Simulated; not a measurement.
# PH− (quartet): correlated methods under varied settings at distance P1–H2 = 3.358 Å

Aim: run PH− (quartet) at one geometry under a spread of methods and options, and see what each costs and gives.

Program: an electronic-structure code, Gaussian basis. Level of theory: the settings change from run to run. These are calculated values, not measurements.

15 further runs of the same task are left out: 14 that didn't finish, 1 set aside as unsound or not needed.

**1. The geometry**

The geometry derives from a PBE0/def2-TZVPD stationary point (not a proven minimum). One bond is set to the value named and the two fragments are kept rigid.

2 atoms, charge -1, spin multiplicity 4.

Atoms are counted from 1 here; the program's logs count them from 0.

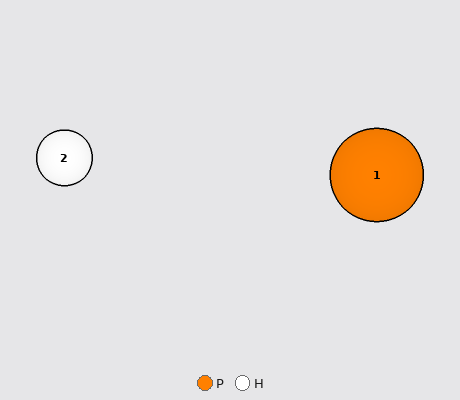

The geometry (phosphorus orange, hydrogen white); atoms are numbered from 1 in the order of the file.

Coordinates:

```xyz
2
charge -1, multiplicity 4
P     0.00000    0.00000    0.00000
H     0.00000    0.00000    3.35800
```

**2. CISD/def2-mTZVP**

in.yaml reads:

```yaml
crystal:
  periodic: [false, false, false]
  atoms:
    - {symbol: P, position_ang: [0.000000, 0.000000, 0.000000]}
    - {symbol: H, position_ang: [0.000000, 0.000000, 3.358000]}
basis:
  gaussian: {orbitals: def2-mTZVP}
total_charge: -1
magnetization: {spin_polarized: false, initial_magnetization: 3}
correlation: {active_space: {ras: {orbitals: [2, 3, 15], electrons: 7, max_holes: 2, max_particles: 2}, fixed_orbitals: true}}
accuracy: high
output: {forces: true}
```

On the command line:

```bash
dft run in.yaml --threads 1 --pin off --events-out ev --progress --plain --max-ram 2393MiB
```

Standard output:

```text
Functional definition: HF
  name "HF"
  cite "Fock, Z. Phys. 61, 126 (1930) doi:10.1007/BF01340294"
  parent pbe
  exchange = exact_x
  correlation = 0
356 factors; integrals over basis functions are off by at most 3.2e-9 eV
mean field evaluation 1: about -9281.9215 eV, gradient 1.5e1 eV
mean field evaluation 2: about -9281.9293 eV, gradient 1.5e1 eV
mean field evaluation 4: about -9283.5919 eV, gradient 7.6e0 eV
mean field evaluation 8: about -9284.0821 eV, gradient 1.2e-1 eV
mean field evaluation 16: about -9281.8393 eV, gradient 1.5e1 eV
mean field evaluation 32: about -9284.0590 eV, gradient 4.5e-2 eV
mean field evaluation 64: about -9284.0562 eV, gradient 2.2e-1 eV
mean field -9284.08760120 eV, -341.1839263636 hartree, gradient 3.4e-8 eV, S^2 3.750000; 7 other end points of the search recorded, 0 dependent functions left out
reference -9284.08760120 eV, -341.1839263636 hartree; 10, 7 occupied and 15, 18 virtual orbitals, 356 factors
state -9286.72100007 eV, -341.2807019869 hartree
the calculation of the forces begins
Total energy: -9286.72100007 eV, -341.2807019869 hartree
Atom 0 at     0.000000     0.000000     0.000000 Å, force    -0.000000     0.000000     0.370461 eV/Å
Atom 1 at     0.000000     0.000000     3.358000 Å, force    -0.000000     0.000000    -0.370461 eV/Å
Dipole moment:    -0.000000     0.000000    -1.744314 e Å
```

Run time: 0.84 s. Hardware: 1 thread of Arm Neoverse V2, shared host.

From the report: 3,462 determinants.

**3. BCCD on UHF/def2-SVP**

in.yaml reads:

```yaml
crystal:
  periodic: [false, false, false]
  atoms:
    - {symbol: P, position_ang: [0.000000, 0.000000, 0.000000]}
    - {symbol: H, position_ang: [0.000000, 0.000000, 3.358000]}
basis:
  gaussian: {orbitals: def2-SVP}
total_charge: -1
magnetization: {spin_polarized: true, initial_magnetization: 3}
correlation: {method: bccd, electrons: outside_noble_gas}
scf: {lower_state_search: off}
```

Same command.

Standard output:

```text
Functional definition: HF
  name "HF"
  cite "Fock, Z. Phys. 61, 126 (1930) doi:10.1007/BF01340294"
  parent pbe
  exchange = exact_x
  correlation = 0
these checks for a lower state are left out or cut short: stability, starts, cluster_reference, orbital_swaps, neighbouring_geometries, increment
212 factors; integrals over basis functions are off by at most 1.2e-4 eV
mean field evaluation 1: about -9279.6531 eV, gradient 9.7e0 eV
mean field evaluation 2: about -9279.6605 eV, gradient 9.7e0 eV
mean field evaluation 4: about -9280.6591 eV, gradient 6.8e-1 eV
mean field evaluation 8: about -9280.7003 eV, gradient 2.4e-1 eV
mean field evaluation 16: about -9280.7169 eV, gradient 1.6e-5 eV
mean field -9280.71688644 eV, -341.0600548809 hartree, gradient 1.9e-6 eV, S^2 3.772959; 0 other end points of the search recorded, 0 dependent functions left out
5 core orbitals not correlated: weight in the atoms' cores, before any rotation towards them, 1.000 or more for the frozen orbitals, at most 0.000 for the correlated occupied ones
reference -9280.71688644 eV, -341.0600548809 hartree; 5, 2 occupied and 13, 16 virtual orbitals, 212 factors
second order -2.22123018 eV of doubles, -0.00000000 eV of singles
cycle   1  -2.51922769 eV  change   -5.7e-1 eV  update   5.9e-2
cycle   2  -2.79059542 eV  change   -2.7e-1 eV  update   2.5e-2
cycle   3  -2.79754192 eV  change   -6.9e-3 eV  update   7.4e-3
cycle   4  -2.80368555 eV  change   -6.1e-3 eV  update   2.1e-3
cycle   5  -2.80021464 eV  change    3.5e-3 eV  update   6.3e-4
cycle   6  -2.80127638 eV  change   -1.1e-3 eV  update   2.8e-4
cycle   7  -2.80121982 eV  change    5.7e-5 eV  update   1.8e-4
cycle   8  -2.80116529 eV  change    5.5e-5 eV  update   1.3e-4
cycle   9  -2.80151129 eV  change   -3.5e-4 eV  update   8.1e-5
cycle  10  -2.80147436 eV  change    3.7e-5 eV  update   2.7e-5
cycle  11  -2.80147637 eV  change   -2.0e-6 eV  update   9.5e-6
cycle  12  -2.80147651 eV  change   -1.4e-7 eV  update   3.6e-6
cycle  13  -2.80147665 eV  change   -1.4e-7 eV  update   1.1e-6
WARN: these amplitudes may be one of several solutions (largest doubles amplitude 0.08, level shift 3.79 eV)
Total energy: -9283.51836310 eV, -341.1630072490 hartree
Checks for a lower state left out: stability, starts, cluster_reference, orbital_swaps, neighbouring_geometries, increment
```

It took 0.45 s on 1 thread of Arm Neoverse V2, shared host.

From the report: ⟨S²⟩ of the determinant 3.773 (pure quartet: 3.75); correlation -2.8015 eV; largest double amplitude 0.08. The report flags that the cluster equations may have other roots.

**4. CCSD(T) on ROHF/6-31++G****

in.yaml reads:

```yaml
crystal:
  periodic: [false, false, false]
  atoms:
    - {symbol: P, position_ang: [0.000000, 0.000000, 0.000000]}
    - {symbol: H, position_ang: [0.000000, 0.000000, 3.358000]}
basis:
  gaussian: {orbitals: "6-31++G**"}
total_charge: -1
magnetization: {spin_polarized: false, initial_magnetization: 3}
hamiltonian: {pseudopotentials: {relativity: none}}
correlation: {method: ccsd_t, electrons: all}
```

Same command.

Standard output:

```text
Functional definition: HF
  name "HF"
  cite "Fock, Z. Phys. 61, 126 (1930) doi:10.1007/BF01340294"
  parent pbe
  exchange = exact_x
  correlation = 0
252 factors; integrals over basis functions are off by at most 2.6e-4 eV
mean field evaluation 1: about -9280.3866 eV, gradient 1.7e1 eV
mean field evaluation 2: about -9280.4222 eV, gradient 1.7e1 eV
mean field evaluation 4: about -9283.3120 eV, gradient 7.7e0 eV
mean field evaluation 8: about -9283.9443 eV, gradient 3.9e-1 eV
mean field evaluation 16: about -9280.3866 eV, gradient 1.7e1 eV
mean field evaluation 32: about -9283.6797 eV, gradient 1.1e-3 eV
mean field evaluation 64: about -9283.5121 eV, gradient 3.2e0 eV
mean field evaluation 96: about -9283.6797 eV, gradient 8.1e-3 eV
mean field evaluation 128: about -9283.6797 eV, gradient 1.1e-3 eV
mean field evaluation 160: about -9283.7613 eV, gradient 6.0e-3 eV
mean field evaluation 192: about -9279.6723 eV, gradient 1.1e-3 eV
mean field evaluation 224: about -9283.6792 eV, gradient 1.8e-1 eV
mean field evaluation 256: about -9283.7525 eV, gradient 9.0e-2 eV
mean field -9283.97059183 eV, -341.1796263484 hartree, gradient 3.9e-6 eV, S^2 3.750000; 8 other end points of the search recorded, 0 dependent functions left out
mean field evaluation 288: about -9284.0543 eV, gradient 7.3e-1 eV
mean field evaluation 320: about -9284.0744 eV, gradient 2.8e-1 eV
determinant -9283.97059183 eV, -341.1796263484 hartree, with singles and doubles -9287.08170241 eV, -341.2939575536 hartree
determinant -9283.76129456 eV, -341.1719348157 hartree, with singles and doubles -9286.94585025 eV, -341.2889650787 hartree
determinant -9283.67969897 eV, -341.1689362331 hartree, with singles and doubles -9286.44792469 eV, -341.2706666519 hartree
determinant -9283.62890516 eV, -341.1670695950 hartree, with singles and doubles -9287.06128997 eV, -341.2932074102 hartree
determinant -9283.97059183 eV, -341.1796263484 hartree, with singles and doubles -9287.09194231 eV, -341.2943338629 hartree
determinant -9283.76129456 eV, -341.1719348157 hartree, with singles and doubles -9287.00900005 eV, -341.2912857911 hartree
determinant -9283.62890516 eV, -341.1670695950 hartree, with singles and doubles -9287.07154490 eV, -341.2935842719 hartree
mean field evaluation 352: about -9283.9483 eV, gradient 2.1e-1 eV
reference -9283.97059183 eV, -341.1796263484 hartree; 10, 7 occupied and 19, 22 virtual orbitals, 252 factors
second order -2.37456808 eV of doubles, -0.01959495 eV of singles
cycle   1  -3.12135140 eV  change   -9.2e-7 eV  update   4.7e-6
perturbative correction -0.06892808 eV, -0.0025330602 hartree
Total energy: -9287.16087131 eV, -341.2968669568 hartree
```

It took 2.1 s on 1 thread of Arm Neoverse V2, shared host.

From the report: correlation -3.1903 eV; T1 0.046; largest double amplitude 0.15.

**5. CASCI(7,7)/6-31++G****

in.yaml, as its differences from that of step 4:

```diff
@@ -9,3 +9,3 @@
 magnetization: {spin_polarized: false, initial_magnetization: 3}
-hamiltonian: {pseudopotentials: {relativity: none}}
-correlation: {method: ccsd_t, electrons: all}
+correlation: {active_space: {window: {electrons: 7, orbitals: 7}, fixed_orbitals: true}}
+output: {forces: true}
```

Launched as before.

Standard output:

```text
Functional definition: HF
  name "HF"
  cite "Fock, Z. Phys. 61, 126 (1930) doi:10.1007/BF01340294"
  parent pbe
  exchange = exact_x
  correlation = 0
252 factors; integrals over basis functions are off by at most 2.6e-4 eV
mean field evaluation 1: about -9280.3866 eV, gradient 1.7e1 eV
mean field evaluation 2: about -9280.4222 eV, gradient 1.7e1 eV
mean field evaluation 4: about -9283.3120 eV, gradient 7.7e0 eV
mean field evaluation 8: about -9283.9443 eV, gradient 3.9e-1 eV
mean field evaluation 16: about -9280.9228 eV, gradient 1.5e1 eV
mean field evaluation 32: about -9283.7613 eV, gradient 1.0e-2 eV
mean field evaluation 64: about -9283.6360 eV, gradient 1.4e0 eV
mean field -9283.97059183 eV, -341.1796263484 hartree, gradient 3.9e-6 eV, S^2 3.750000; 7 other end points of the search recorded, 0 dependent functions left out
reference -9283.97059183 eV, -341.1796263484 hartree; 10, 7 occupied and 19, 22 virtual orbitals, 252 factors
state -9284.01892501 eV, -341.1814025599 hartree
the calculation of the forces begins
WARN: the results are in doubt because the space or a class takes a part of the degenerate orbitals at 6.0679 eV
Total energy: -9284.01892501 eV, -341.1814025599 hartree
Atom 0 at     0.000000     0.000000     0.000000 Å, force     0.000000     0.000000     0.091751 eV/Å
Atom 1 at     0.000000     0.000000     3.358000 Å, force    -0.000000    -0.000000    -0.091751 eV/Å
Dipole moment:    -0.000000    -0.000000    -2.761254 e Å
In doubt: the space or a class takes a part of the degenerate orbitals at 6.0679 eV
```

Run time: 0.24 s. Hardware: 1 thread of Arm Neoverse V2, shared host.

From the report: 128 determinants; active occupations 2.00, 1.99, 1.00, 1.00, 1.00, 0.00, 0.00. Mind the lines of doubt at the end of the log.

**6. CCSDT(Q)/B/STO-3G**

in.yaml reads:

```yaml
crystal:
  periodic: [false, false, false]
  atoms:
    - {symbol: P, position_ang: [0.000000, 0.000000, 0.000000]}
    - {symbol: H, position_ang: [0.000000, 0.000000, 3.358000]}
basis:
  gaussian: {orbitals: STO-3G}
total_charge: -1
magnetization: {spin_polarized: true, initial_magnetization: 3}
hamiltonian: {xc: {name: r2SCAN}}
correlation: {method: ccsdt_q_b, electrons: outside_noble_gas}
output: {forces: true}
```

The command is unchanged.

Standard output:

```text
Functional definition: r2SCAN
  name "r2SCAN"
  cite "Furness, Kaplan, Ning, Perdew & Sun, J. Phys. Chem. Lett. 11, 8208 (2020) doi:10.1021/acs.jpclett.0c02405"
  cite "Furness, Kaplan, Ning, Perdew & Sun, J. Phys. Chem. Lett. 11, 9248 (2020) doi:10.1021/acs.jpclett.0c03077"
  parent r2scan
  parameter k0 = 0.174
  parameter k1 = 0.065
  parameter a1 = 4.9479
  exchange = r2scan_x(k0 = k0, k1 = k1, a1 = a1)
  correlation = r2scan_c
139 factors; integrals over basis functions are off by at most 2.7e-8 eV
mean field evaluation 1: about -9184.9516 eV, gradient 3.1e0 eV
mean field evaluation 2: about -9184.9518 eV, gradient 3.1e0 eV
mean field evaluation 4: about -9184.5005 eV, gradient 1.2e0 eV
mean field evaluation 8: about -9185.0537 eV, gradient 3.4e0 eV
mean field evaluation 16: about -9187.0689 eV, gradient 1.3e-6 eV
mean field evaluation 32: about -9186.4519 eV, gradient 4.0e0 eV
mean field evaluation 64: about -9186.9414 eV, gradient 2.1e0 eV
mean field -9187.06886426 eV, -337.6185535425 hartree, gradient 1.3e-6 eV, S^2 3.750000; 6 other end points of the search recorded, 0 dependent functions left out
5 core orbitals not correlated: weight in the atoms' cores, before any rotation towards them, 1.000 or more for the frozen orbitals, at most 0.000 for the correlated occupied ones
reference -9171.08962705 eV, -337.0313274064 hartree; 5, 2 occupied and 0, 3 virtual orbitals, 139 factors
second order 0.00000000 eV of doubles, -0.02360144 eV of singles
cycle   1  -0.01514547 eV  change   -7.0e-3 eV  update   1.7e-2
cycle   2  -0.04824778 eV  change   -3.3e-2 eV  update   1.6e-2
cycle   3  -0.10493304 eV  change   -5.7e-2 eV  update   1.1e-2
cycle   4  -0.10724001 eV  change   -2.3e-3 eV  update   4.2e-4
cycle   5  -0.10702421 eV  change    2.2e-4 eV  update   3.8e-5
cycle   6  -0.10703245 eV  change   -8.2e-6 eV  update   1.5e-6
cycle   7  -0.10703223 eV  change    2.2e-7 eV  update   3.9e-8
cycle   8  -0.10703222 eV  change    9.9e-9 eV  update   2.9e-8
perturbative correction 0.00000000 eV, 0.0000000000 hartree
WARN: these amplitudes may be one of several solutions (largest doubles amplitude 0.00, level shift 14.03 eV)
the calculation of the forces begins
Total energy: -9171.19665928 eV, -337.0352607680 hartree
Atom 0 at     0.000000     0.000000     0.000000 Å, force     0.000000    -0.000000     0.610370 eV/Å
Atom 1 at     0.000000     0.000000     3.358000 Å, force    -0.000000     0.000000    -0.610370 eV/Å
Dipole moment:     0.000000    -0.000000    -2.439585 e Å
```

Run time: 3.3 s. Hardware: 1 thread of Arm Neoverse V2, shared host.

From the report: ⟨S²⟩ of the determinant 3.750 (pure quartet: 3.75); correlation -0.1070 eV; T1 0.081; largest double amplitude 0.00. The orbitals are Kohn-Sham ones, so correlation energy and T1 don't compare with those on Hartree-Fock orbitals. The report flags that the cluster equations may have other roots.

**7. CASSCF(5,8)/def2-SVP**

in.yaml reads:

```yaml
crystal:
  periodic: [false, false, false]
  atoms:
    - {symbol: P, position_ang: [0.000000, 0.000000, 0.000000]}
    - {symbol: H, position_ang: [0.000000, 0.000000, 3.358000]}
basis:
  gaussian: {orbitals: def2-SVP}
total_charge: -1
magnetization: {spin_polarized: false, initial_magnetization: 3}
correlation: {active_space: {window: {electrons: 5, orbitals: 8}, states: [{multiplicity: 4, weights: [0.5, 0.5, 1, 1]}, {multiplicity: 6, weights: [1]}]}}
accuracy: high
```

Same command.

Standard output:

```text
Functional definition: HF
  name "HF"
  cite "Fock, Z. Phys. 61, 126 (1930) doi:10.1007/BF01340294"
  parent pbe
  exchange = exact_x
  correlation = 0
322 factors; integrals over basis functions are off by at most 4.4e-9 eV
mean field evaluation 1: about -9279.2072 eV, gradient 1.4e1 eV
mean field evaluation 2: about -9279.2472 eV, gradient 1.3e1 eV
mean field evaluation 4: about -9280.1726 eV, gradient 7.8e0 eV
mean field evaluation 8: about -9280.6132 eV, gradient 4.9e-1 eV
mean field evaluation 16: about -9280.6323 eV, gradient 2.6e-6 eV
mean field evaluation 32: about -9280.2407 eV, gradient 1.7e-8 eV
mean field evaluation 64: about -9278.8557 eV, gradient 1.1e1 eV
mean field evaluation 96: about -9278.3453 eV, gradient 1.7e1 eV
mean field -9280.63232174 eV, -341.0569471856 hartree, gradient 7.8e-8 eV, S^2 3.750000; 9 other end points of the search recorded, 0 dependent functions left out
reference -9280.63232174 eV, -341.0569471856 hartree; 10, 7 occupied and 13, 16 virtual orbitals, 322 factors
state -9281.10864035 eV, -341.0744515714 hartree
state -9280.49189092 eV, -341.0517864478 hartree
state -9280.31638879 eV, -341.0453368637 hartree
state -9279.72278060 eV, -341.0235221651 hartree
state -9272.27068655 eV, -340.7496627601 hartree
an earlier search ended where averaged states of different weights were degenerate, so these states were given the mean of their weights and the orbitals were optimised with it; in the result, neighbours among these states lie up to 1.8e-1 eV apart
Total energy: -9278.28849928 eV, -340.9708132986 hartree
```

Run time: 12 s. Hardware: 1 thread of Arm Neoverse V2, shared host.

From the report: 560 determinants; active occupations (of the averaged states) 1.23, 1.19, 1.18, 1.12, 0.25, 0.01, 0.00, 0.00.

**8. All runs side by side**

Where basis and cores are those of an earlier FCI/6-31++G** run (-9286.8936 eV), and the state is the same kind, the miss against it is given. † marks a result that the program doubts.

| level | correlated | functions | energy (eV) | from FCI (meV) | time |
| --- | --- | --- | --- | --- | --- |
| CISD/def2-mTZVP | valence | 25 | -9286.7210 |  | 0.84 s |
| BCCD on UHF/def2-SVP † | outside noble gas | 23 | -9283.5184 |  | 0.45 s |
| CCSD(T) on ROHF/6-31++G** | all | 29 | -9287.1609 |  | 2.1 s |
| CASCI(7,7)/6-31++G** † |  | 29 | -9284.0189 | 2874.7 | 0.24 s |
| CCSDT(Q)/B/STO-3G (on r2SCAN orbitals) † | outside noble gas | 10 | -9171.1967 |  | 3.3 s |
| CASSCF(5,8)/def2-SVP (mean of several states) |  | 23 | -9278.2885 |  | 12 s |

**9. Outcome**

| quantity | value |
| --- | --- |
| runs | 6 |
| quickest | CASCI(7,7)/6-31++G** †, 0.24 s |
| slowest | CASSCF(5,8)/def2-SVP (mean of several states), 12 s |

Total energies in different bases, with other cores or another treatment of relativity can't be set against each other. CASSCF(5,8)/def2-SVP (mean of several states) took 48 times as long as CASCI(7,7)/6-31++G** †; the jobs differ in more than the method. Hartree-Fock, CASSCF and CASCI lack dynamic correlation by design.
